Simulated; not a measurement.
## Geometry relaxation of H$_{2}$O

System: H$_{2}$O.
Method: RKS PBE0-D4/def2-TZVP.

Figures and captions count atoms from 1; the log counts them from 0 in places.

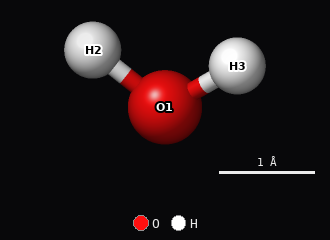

Fig. 1: The input geometry (ball-and-stick view, seen at a tilt; atoms are numbered from 1 in the order of the input).

The input
```yaml
crystal:
  periodic: [false, false, false]
  atoms:
    - {symbol: O, position_ang: [0.647164, 1.484320, -0.107093]}
    - {symbol: H, position_ang: [0.585194, 2.049949, 0.680111]}
    - {symbol: H, position_ang: [0.411011, 2.017188, -0.884101]}
basis:
  gaussian: {orbitals: def2-TZVP}
hamiltonian: {xc: pbe0, dispersion: d4}
relax: {f_tol: 0.005, max_steps: 200}
```

Hardware: 8 threads of AMD EPYC, 31 GiB of memory available, shared host.

Launched with:
```bash
dft run in.yaml --threads 8 --pin off --events-out ev --progress --plain --max-ram 19148MiB
```

Output
```
Functional definition: PBE0
  name "PBE0"
  cite "Adamo & Barone, J. Chem. Phys. 110, 6158 (1999) doi:10.1063/1.478522"
  cite "Perdew, Burke & Ernzerhof, Phys. Rev. Lett. 77, 3865 (1996) doi:10.1103/PhysRevLett.77.3865"
  parent pbe
  parameter a = 0.25
  parameter kappa = 0.804
  parameter beta = 0.06672455060314922
  exchange = (1 - a)*pbe_x(kappa = kappa, mu = beta*pi^2/3) + a*exact_x
  correlation = pbe_c(beta = beta)
239 factors; their error is unknown
mean field evaluation 1: about -2074.4121 eV, gradient 5.0e1 eV
mean field evaluation 2: about -2069.4439 eV, gradient 7.3e1 eV
mean field evaluation 4: about -2078.3135 eV, gradient 1.7e-1 eV
mean field evaluation 8: about -2078.3174 eV, gradient 2.5e-1 eV
mean field -2078.31742323 eV, -76.3767565695 hartree, gradient 1.3e-5 eV, S^2 0.000000; 0 other end points of the search recorded, 0 dependent functions left out
the calculation of the forces begins
reference -2078.31743737 eV, -76.3767570892 hartree; 5, 5 occupied and 38, 38 virtual orbitals, 239 factors
relax step   1: F+E_penalty+E_count = -2078.32169667 eV  Δ(F+E_penalty+E_count) = +0.000e0 eV  max|allowed force component| = 7.081e-1 eV/Å  Δτ_max = 0.0000 Å  (23 SCF iters, accepted)
these checks for a lower state are left out or cut short: starts, cluster_reference, orbital_swaps, neighbouring_geometries, increment
239 factors; their error is unknown
mean field evaluation 16: about -2078.3255 eV, gradient 1.2e0 eV
mean field -2078.33126586 eV, -76.3772652770 hartree, gradient 1.2e-5 eV, S^2 0.000000; 0 other end points of the search recorded, 0 dependent functions left out
the calculation of the forces begins
reference -2078.33127984 eV, -76.3772657905 hartree; 5, 5 occupied and 38, 38 virtual orbitals, 239 factors
relax step   2: F+E_penalty+E_count = -2078.33551756 eV  Δ(F+E_penalty+E_count) = -1.382e-2 eV  max|allowed force component| = 1.734e-1 eV/Å  Δτ_max = 0.0165 Å  (26 SCF iters, accepted)
these checks for a lower state are left out or cut short: starts, cluster_reference, orbital_swaps, neighbouring_geometries, increment
239 factors; their error is unknown
mean field -2078.33294958 eV, -76.3773271524 hartree, gradient 1.2e-5 eV, S^2 0.000000; 0 other end points of the search recorded, 0 dependent functions left out
the calculation of the forces begins
reference -2078.33296355 eV, -76.3773276657 hartree; 5, 5 occupied and 38, 38 virtual orbitals, 239 factors
relax step   3: F+E_penalty+E_count = -2078.33720028 eV  Δ(F+E_penalty+E_count) = -1.683e-3 eV  max|allowed force component| = 8.620e-2 eV/Å  Δτ_max = 0.0080 Å  (28 SCF iters, accepted)
these checks for a lower state are left out or cut short: starts, cluster_reference, orbital_swaps, neighbouring_geometries, increment
239 factors; their error is unknown
mean field evaluation 32: about -2078.3288 eV, gradient 4.8e-1 eV
mean field -2078.33280806 eV, -76.3773219515 hartree, gradient 1.2e-5 eV, S^2 0.000000; 0 other end points of the search recorded, 0 dependent functions left out
the calculation of the forces begins
reference -2078.33282212 eV, -76.3773224685 hartree; 5, 5 occupied and 38, 38 virtual orbitals, 239 factors
relax step   4: F+E_penalty+E_count = -2078.33707215 eV  Δ(F+E_penalty+E_count) = +1.281e-4 eV  max|allowed force component| = 1.461e-1 eV/Å  Δτ_max = 0.0046 Å  (27 SCF iters, rejected (line search))
these checks for a lower state are left out or cut short: starts, cluster_reference, orbital_swaps, neighbouring_geometries, increment
239 factors; their error is unknown
mean field -2078.33307681 eV, -76.3773318281 hartree, gradient 1.2e-5 eV, S^2 0.000000; 0 other end points of the search recorded, 0 dependent functions left out
the calculation of the forces begins
reference -2078.33309082 eV, -76.3773323428 hartree; 5, 5 occupied and 38, 38 virtual orbitals, 239 factors
relax step   5: F+E_penalty+E_count = -2078.33733263 eV  Δ(F+E_penalty+E_count) = -1.324e-4 eV  max|allowed force component| = 6.107e-5 eV/Å  Δτ_max = 0.0022 Å  (28 SCF iters, accepted)
239 factors; their error is unknown
mean field evaluation 64: about -2078.3331 eV, gradient 1.6e-3 eV
```

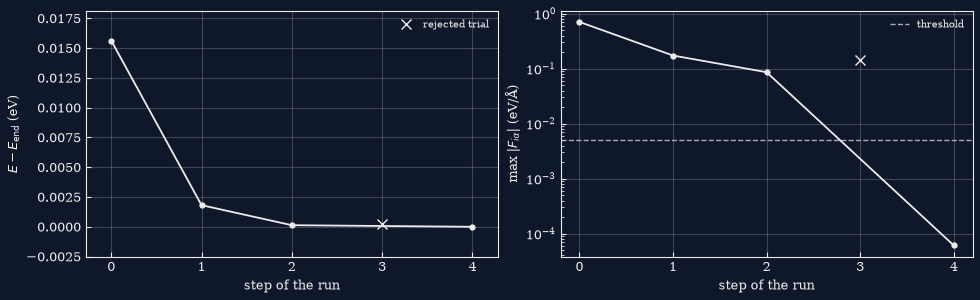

Fig. 2: Progress of the relaxation, step by step (the first geometry is step 0 here and step 1 in the log).

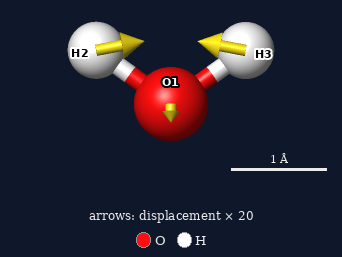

Fig. 3: The starting structure with the displacements as yellow arrows, magnified 20 times (ball-and-stick view, seen on its broad side). The two geometries are laid on each other by the best rigid fit. The largest moves after the best rigid fit, 0.026 Å, are those of H2 and H3. By element the largest moves are H 0.026 Å, O 0.010 Å. Among the contacts that change: O1–H2 0.971 → 0.960 Å. Among the angles that change: H2–O1–H3 108.3° → 105.1°. The energy falls by 0.016 eV in 4 geometry steps. Largest force component: 0.71 eV/Å at the start, under 0.0001 eV/Å at the end. The line search rejected the trial step at point 3 (counted from 0) and went back. (Atoms are counted from 1 in the order of the input.)

```
mean field -2078.33307681 eV, -76.3773318281 hartree, gradient 1.2e-5 eV, S^2 0.000000; 1 other end points of the search recorded, 0 dependent functions left out
the calculation of the forces begins
reference -2078.33309082 eV, -76.3773323428 hartree; 5, 5 occupied and 38, 38 virtual orbitals, 239 factors
Total energy: -2078.33734664 eV, -76.3774887413 hartree
Atom 0 at     0.649723     1.474890    -0.107180 Å, force     0.000012    -0.000045    -0.000000 eV/Å
Atom 1 at     0.581087     2.054132     0.654766 Å, force     0.000001     0.000024     0.000061 eV/Å
Atom 2 at     0.412559     2.022435    -0.858669 Å, force    -0.000013     0.000021    -0.000061 eV/Å
Dipole moment:    -0.112757     0.415477     0.003855 e Å
```

Trajectory as extended XYZ (Å, eV, eV/Å), 5 frames, from step=1 to step=5
```
3
Properties=species:S:1:pos:R:3:forces:R:3 step=1 energy=-2078.32170
O     0.6472    1.4843   -0.1071   -0.0917   0.3381   0.0031
H     0.5852    2.0499    0.6801   -0.0328  -0.1838  -0.7081
H     0.4110    2.0172   -0.8841    0.1246  -0.1542   0.7050
3
Properties=species:S:1:pos:R:3:forces:R:3 step=2 energy=-2078.33552
O     0.6481    1.4810   -0.1071    0.0127  -0.0468  -0.0004
H     0.5829    2.0513    0.6638   -0.0256   0.0198  -0.1730
H     0.4124    2.0192   -0.8677    0.0129   0.0270   0.1734
3
Properties=species:S:1:pos:R:3:forces:R:3 step=3 energy=-2078.33720
O     0.6491    1.4770   -0.1072    0.0234  -0.0862  -0.0008
H     0.5815    2.0531    0.6561   -0.0105   0.0433   0.0111
H     0.4127    2.0213   -0.8601   -0.0129   0.0429  -0.0103
3
Properties=species:S:1:pos:R:3:forces:R:3 step=4 energy=-2078.33707 accepted=F
O     0.6504    1.4726   -0.1072   -0.0396   0.1461   0.0014
H     0.5807    2.0553    0.6546    0.0128  -0.0744  -0.0641
H     0.4123    2.0236   -0.8584    0.0269  -0.0717   0.0627
3
Properties=species:S:1:pos:R:3:forces:R:3 step=5 energy=-2078.33733
O     0.6497    1.4749   -0.1072    0.0000   0.0000   0.0000
H     0.5811    2.0541    0.6548    0.0000   0.0000   0.0001
H     0.4126    2.0224   -0.8587    0.0000   0.0000  -0.0001
```

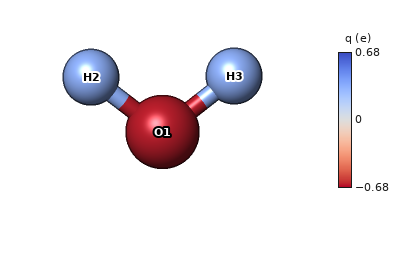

Fig. 4: Mulliken charges, as the colour of each atom (ball-and-stick view, seen at a tilt; atoms are numbered from 1 in the order of the input; Mulliken charges depend strongly on the basis). By element: O −0.65 and H +0.32 e.

Results in brief

```tsv
quantity	value
outcome	converged
total energy	−2078.3373 eV
mean-field energy	−2078.3331 eV
dispersion energy	−0.0043 eV
SCF solution under orbital rotations	stable
largest force (length of the vector) at the end	under 0.001 eV/Å
dipole moment	2.07 D
peak memory	0.57 GiB
```

The PBE0-D4/def2-TZVP relaxation behind this (3 atoms in its input) took 0.35 s (wall time) on 8 threads of AMD EPYC 9R45. The machine was shared, and the program was a development build.
